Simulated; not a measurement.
# How the lattice of LaAs takes up heat

LaAs (space group Fm3̄m, No. 225), a = 6.110 Å. The phonons behind the curve were computed with PBEsol from force constants that density-functional perturbation theory gave on 4 × 4 × 4 wavevectors (a plane-wave cutoff of 420 eV and 12 × 12 × 12 k-points), at the computed lattice constants.

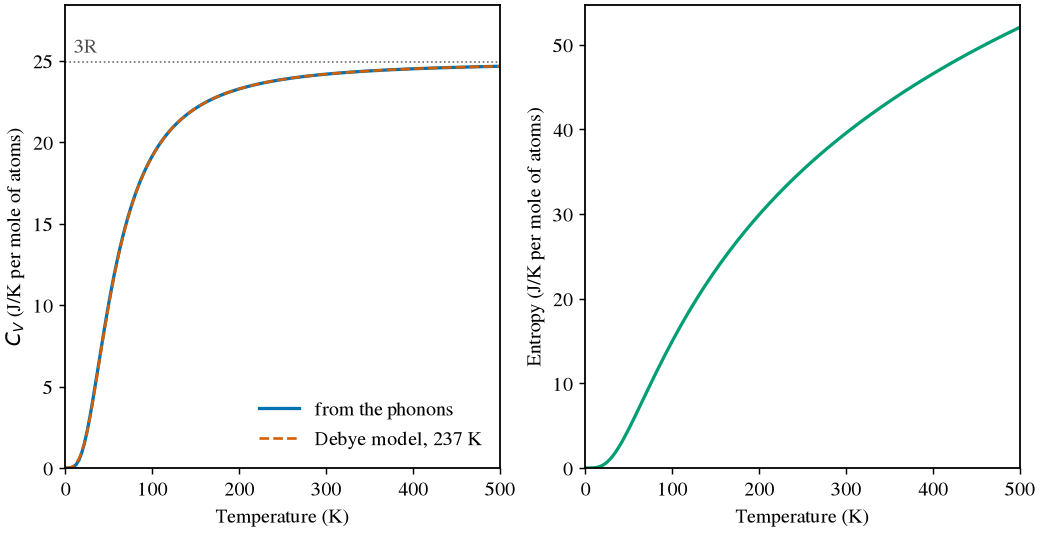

At 300 K the heat capacity is 24.2 J/K per mole of atoms, 97 % of the classical 3R = 24.9. Half of 3R is reached at 59 K and 90 % at 162 K. The highest phonon frequency is 194 cm⁻¹, which corresponds to 279 K: far below that temperature the stiffest modes are hardly excited. The dashed line is a Debye model with 237 K, taken from the second moment of the spectrum. It departs most near 41 K, where it is 0.1 J/K lower than the sum over the computed modes. The vibrational entropy at 300 K is 39.5 J/K per mole of atoms. The calculation is harmonic and at constant volume, so a measured heat capacity at constant pressure lies somewhat higher at high temperature.

The run (DFPT phonons, PBEsol, LaAs, 2 atoms, k-mesh 12×12×12, cutoff 420 eV, q-mesh 4×4×4) took 6.9 min on 4 threads of Arm Neoverse V1, shared host.
